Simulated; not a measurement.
C: single-point calculation

- system: C (P6₃/mmc, 4 atoms in the cell)
- method: DFT, PBEsol, paw_fr, spin-orbit coupling

The structure derives from a Materials Project entry. Figures and captions count atoms from 1; the log counts them from 0 in places.

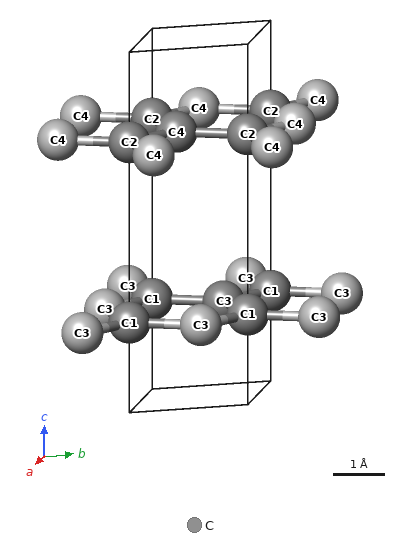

**Figure 1.** The input geometry (ball-and-stick view of the cell of the calculation, seen slightly off an axis; neighbours outside the cell are drawn fainter; atoms are numbered from 1 in the order of the input).

**Input**
```yaml
crystal:
  lattice:
    - [2.4957825969, 0.0, 0.0]
    - [-1.2478912985, 2.1614111313, 0.0]
    - [0.0, 0.0, 7.2949378243]
  atoms:
    - { symbol: C, position: [0.0, 0.0, 0.25] }
    - { symbol: C, position: [0.0, 0.0, 0.75] }
    - { symbol: C, position: [0.3333333333, 0.6666666667, 0.25] }
    - { symbol: C, position: [0.6666666667, 0.3333333333, 0.75] }
basis:
  ecutwfc: 420
  ecutrho_ratio: 9
kpoints:
  mp_grid: { grid: [24, 24, 8] }
hamiltonian:
  xc: pbesol
  pseudopotentials: { kind: paw_fr }
scf:
  occupations: { method: gaussian, width: 0.1 }
output:
  forces: true
  eigenvalues: true
  stress: true
magnetization:
  noncollinear: true
  spin_orbit: true
```

Hardware: 1 thread of Intel Xeon (Sapphire Rapids), 64 GiB of memory available, shared host.

Command:
```bash
dft run input.yaml --threads 1 --pin off --max-ram 2560MiB --backend cpu --events-out ev --progress --plain --runs-dir out
```

**The program's output**
```
Engine: dft, x86_64-unknown-linux-gnu
Pseudopotentials: kind: paw_fr
Pseudopotential: C, paw_fr, valence charge 4, recommended cutoff 420 eV (normal), C.paw#standard-fr
Functional definition: PBEsol
  exchange = pbesol_x
  correlation = pbesol_c
non-collinear run that drives no moment, with spin-orbit: no starting moment large enough to seed its density (crystal.atoms[].spin), no starting occupations that ask for one, no magnetisation constraint and no magnetic field, so the semilocal B_xc is pinned to zero
Crystal: 4 atoms, lattice volume = 39.352 Å³
Basis set: ecut = 420 eV, 751 PW (Γ), exchange–correlation on 54×54×150 points (8 copies of the dense FFT grid, shifted against one another)
Bands: 24, of which v1, the nominal top of the filled ones, is band 16 counted from 1 (15 counted from 0)
Symmetry: 24 space group operations + 24 with time reversal
Magnetic group: BNS 194.264 (UNI 1494), of the structure as read, at distance tolerance 3.4e-5 Å
k-points: 305 of 4608
Projection manifold: j_resolved (fully-relativistic pseudo-atomic orbitals)
Non-local potential: C, projectors of the file, l = 0: 2, l = 1: 4, l = 2: 2
PAW form: soft (Blöchl's): semilocal exchange-correlation on the pseudo side does not see the compensation charge
PAW frozen core: C, regenerated for the run's functional, and the local potential with it (the file was generated under x = pbe(κ = 0.804, μ = 0.2195149727645171), c = pbe(β = 0.06672455060314922))
PAW one-centre angular grid: C, 110 points (default); XC on 64 Gauss nodes
Initial density: superposition of atomic densities (chi_scale 0.1, normalization cell)
Initial wavefunctions: pseudopotential atomic-orbital guess
Functional: x = pbesol(κ = 0.804, μ = 0.12345679012345678), c = pbesol(β = 0.046)
SCF iter   1: F=—  HF=-988.490507 eV  |F-HF|=—  |Δ(HF+E_count)|=         —  Δρ=1.16e-1  dr2=4.53e0  dr2_m=0.00e0 (ungated)  ethr=3.10e-3  |M|=0.00e0 ∫|m|=0.00e0 μB  |m|>n=0.0e0 m-floor=0.0e0 τ_xc=0.0e0  β_m=0.30  ⟨swp⟩=9.8  Hψ=25862  notcnv=0
preconditioner: auto → none  [metal: Δε(μ)=0.002 eV  Ē_g=15.900 eV  σ=0.100 eV  W_gap=0.01  n_scr=4 (ndim 8)  ℏωp=23.7 eV  f_vac=0.000  D(μ)=0.09/eV (n_scr^D=0)  sad-step TF]
SCF iter   2: F=—  HF=-987.825500 eV  |F-HF|=—  |Δ(HF+E_count)|=   6.65e-1  Δρ=8.56e-2  dr2=2.71e0  dr2_m=0.00e0 (ungated)  ethr=3.10e-3  |M|=0.00e0 ∫|m|=0.00e0 μB  |m|>n=0.0e0 m-floor=0.0e0 τ_xc=0.0e0  β_m=0.65  ⟨swp⟩=2.8  Hψ=7601  notcnv=0  defer=1050
SCF iter   3: F=—  HF=-986.690416 eV  |F-HF|=—  |Δ(HF+E_count)|=    1.14e0  Δρ=9.22e-3  dr2=1.72e-2  dr2_m=0.00e0 (ungated)  ethr=3.10e-3  |M|=0.00e0 ∫|m|=0.00e0 μB  |m|>n=0.0e0 m-floor=0.0e0 τ_xc=0.0e0  β_m=0.75  ⟨swp⟩=3.3  Hψ=7607  notcnv=0  defer=1064
SCF iter   4: F=—  HF=-986.705451 eV  |F-HF|=—  |Δ(HF+E_count)|=   1.50e-2  Δρ=1.42e-3  dr2=7.24e-4  dr2_m=0.00e0 (ungated)  ethr=1.08e-4  |M|=0.00e0 ∫|m|=0.00e0 μB  |m|>n=0.0e0 m-floor=0.0e0 τ_xc=0.0e0  β_m=0.81  ⟨swp⟩=2.4  Hψ=7105  notcnv=0  defer=1036
SCF iter   5: F=—  HF=-986.705957 eV  |F-HF|=—  |Δ(HF+E_count)|=   5.06e-4  Δρ=1.57e-3  dr2=8.58e-4  dr2_m=0.00e0 (ungated)  ethr=4.52e-6  |M|=0.00e0 ∫|m|=0.00e0 μB  |m|>n=0.0e0 m-floor=0.0e0 τ_xc=0.0e0  β_m=0.81  ⟨swp⟩=2.0  Hψ=5579  notcnv=0  defer=1036
SCF iter   6: F=—  HF=-986.705744 eV  |F-HF|=—  |Δ(HF+E_count)|=   2.13e-4  Δρ=8.85e-5  dr2=2.86e-6  dr2_m=0.00e0 (ungated)  ethr=4.52e-6  |M|=0.00e0 ∫|m|=0.00e0 μB  |m|>n=0.0e0 m-floor=0.0e0 τ_xc=0.0e0  β_m=0.85  ⟨swp⟩=2.0  Hψ=5183  notcnv=0  defer=1036
SCF iter   7: F=—  HF=-986.705747 eV  |F-HF|=—  |Δ(HF+E_count)|=   2.84e-6  Δρ=2.17e-5  dr2=1.30e-7  dr2_m=0.00e0 (ungated)  ethr=1.79e-8  |M|=0.00e0 ∫|m|=0.00e0 μB  |m|>n=0.0e0 m-floor=0.0e0 τ_xc=0.0e0  β_m=0.86  ⟨swp⟩=2.0  Hψ=5681  notcnv=0  defer=1036
SCF iter   8: F=-986.705747 eV  HF=-986.705747 eV  |F-HF|=7.86e-10  |Δ(HF+E_count)|=   3.40e-9  Δρ=1.50e-6  dr2=4.66e-10  dr2_m=0.00e0 (ungated)  ethr=6.25e-10  |M|=0.00e0 ∫|m|=0.00e0 μB  |m|>n=0.0e0 m-floor=0.0e0 τ_xc=0.0e0  ⟨swp⟩=12.6  Hψ=21784  notcnv=0
SCF 1 converged in 8 iterations: F = -986.705747 eV  dr2 = 4.66e-10
  greatest PAW one-centre occupation: 0.663 electrons in one spin orbital (limit 2), on the C atom at site 1 (counted from 0), in its partial waves of l = 0
```

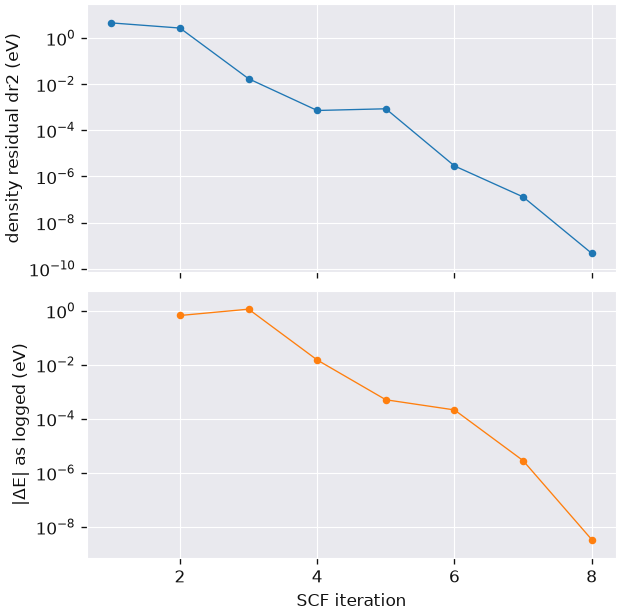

**Figure 2.** Convergence of the self-consistent field: density residual dr2 and size of the energy change against the SCF iteration. The residual falls almost steadily, with no more than small rises.

```
SCF converged after 8 iterations
Magnetization: |M| = 0.0000 μB,  M = (+0.0000, +0.0000, +0.0000) μB
Absolute magnetization: 0.0000 μB (∫|m|)
  site 0: m = (+0.0000, +0.0000, +0.0000) μB, |m| = 0.0000 μB  (R = 0.59 Å)
  site 1: m = (+0.0000, +0.0000, +0.0000) μB, |m| = 0.0000 μB  (R = 0.59 Å)
  site 2: m = (+0.0000, +0.0000, +0.0000) μB, |m| = 0.0000 μB  (R = 0.59 Å)
  site 3: m = (+0.0000, +0.0000, +0.0000) μB, |m| = 0.0000 μB  (R = 0.59 Å)
Free energy (F): -986.705747 eV
Harris-Foulkes:  -986.705747 eV  (|F-HF|=7.86e-10)
Internal energy: -986.705299 eV  (E = F + TS)
E sigma→0 (E₀):  -986.705523 eV
Entropy (-TS):   -0.000448 eV (-0.112 meV/atom)
Fermi energy:    5.750404 eV
--- Per-component energies (eV) ---
  E_band       = -51.635300
  E_kinetic    = 357.982653
  E_local      = -689.305955  (includes V_loc(G=0)·N_el)
  E_nonlocal   = 108.370726
  E_hartree    = 216.594126
  E_xc         = -188.911253
  E_vxc        = -234.706217  (∫ρ·V_xc dr)
  E_paw        = -381.400848  (= ΣΔE_a)
  E_vpaw       = -27.164324  (= ΣTr[D̂ρ^β])
  E_aug_tail   = 0.000001  (compensation charges beyond the density's cutoff)
  E_ewald      = -410.119178
  E_core_change = 0.084428  (= ΣΔE_core)
  E_smearing   = -0.000448  (= −TS)
  E_closure    = -0.000000  (closes the sum)
  Σ components = -986.705747   (vs F -986.705747, Δ=0.00e0)
--- Forces (eV/Å), atoms counted from 1 ---
  atom   1  C      0.00000000    -0.00000000     0.00000000
  atom   2  C     -0.00000000     0.00000000     0.00000000
  atom   3  C     -0.00000000     0.00000000     0.00000000
  atom   4  C      0.00000000    -0.00000000     0.00000000
  max |Σ_I F_I| component: 2.47e-32 eV/Å
--- Stress (GPa, compression-positive) ---
      -16.211027      -0.000000       0.000000
        0.000000     -16.211027       0.000000
        0.000000       0.000000       0.011118
  P = ⅓ Tr σ = -10.8036 GPa (-108.036 kbar)
--- Band table (eV; the first three rows and the last of 305) ---
  k-point 0: bands = ["-13.5082", "-13.5082", "-13.3481", "-13.3481", "-2.2733", "-2.2733", "-0.9628", "-0.9628", "2.7388", "2.7388", "2.7475", "2.7475", "2.7476", "2.7476", "2.7563", "2.7563", "9.4027", "9.4027", "13.8129", "13.8129", "13.8195", "13.8195", "13.8394", "13.8394"]
  k-point 1: bands = ["-13.5024", "-13.5024", "-13.3544", "-13.3544", "-2.2303", "-2.2303", "-1.0220", "-1.0220", "2.7391", "2.7391", "2.7473", "2.7473", "2.7478", "2.7478", "2.7561", "2.7561", "9.5493", "9.5493", "13.8139", "13.8139", "13.8205", "13.8205", "13.8385", "13.8385"]
  k-point 2: bands = ["-13.4855", "-13.4855", "-13.3724", "-13.3724", "-2.1054", "-2.1054", "-1.1850", "-1.1850", "2.7401", "2.7401", "2.7465", "2.7465", "2.7488", "2.7488", "2.7553", "2.7553", "9.9731", "9.9731", "13.3553", "13.3553", "13.8161", "13.8161", "13.8227", "13.8227"]
  k-point 304: bands = ["-6.6670", "-6.6670", "-6.6650", "-6.6650", "-6.6642", "-6.6642", "-6.6621", "-6.6621", "-4.5794", "-4.5794", "-4.5794", "-4.5794", "5.7474", "5.7474", "5.7475", "5.7475", "5.7572", "5.7572", "5.7573", "5.7573", "15.7249", "15.7249", "15.7254", "15.7254"]
```

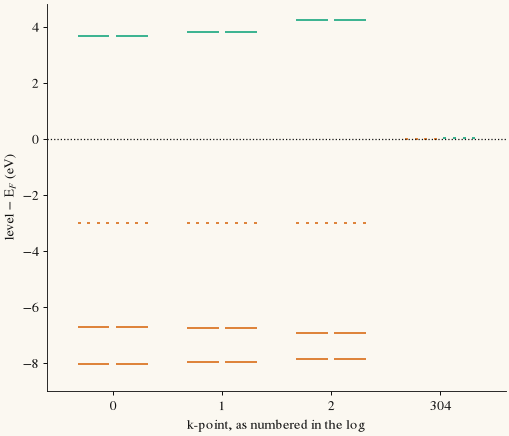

**Figure 3.** Kohn–Sham levels near the Fermi level (dotted) at the few k-points that the log prints; levels within 0.02 eV of each other stand side by side. The system is metallic on the full mesh.

**Summary**

```csv
quantity,value
outcome,converged
space group (tolerance 0.01 Å),P6₃/mmc (194)
electrons treated,16
free energy,−986.7057 eV
Fermi energy,5.750 eV
gap on the k-point mesh,none (metallic)
net moment of the cell,0.00 μB
integrated absolute moment,0.00 μB
pressure,−10.80 GPa
largest force (length of the vector),under 0.001 eV/Å
wall time,31 s
peak memory,0.78 GiB
```

**Notes**

Settings chosen away from the usual ones: hamiltonian.pseudopotentials set to {"kind": "paw_fr"}; magnetization set to {"noncollinear": true, "spin_orbit": true}; basis.ecutrho_ratio set to 9.
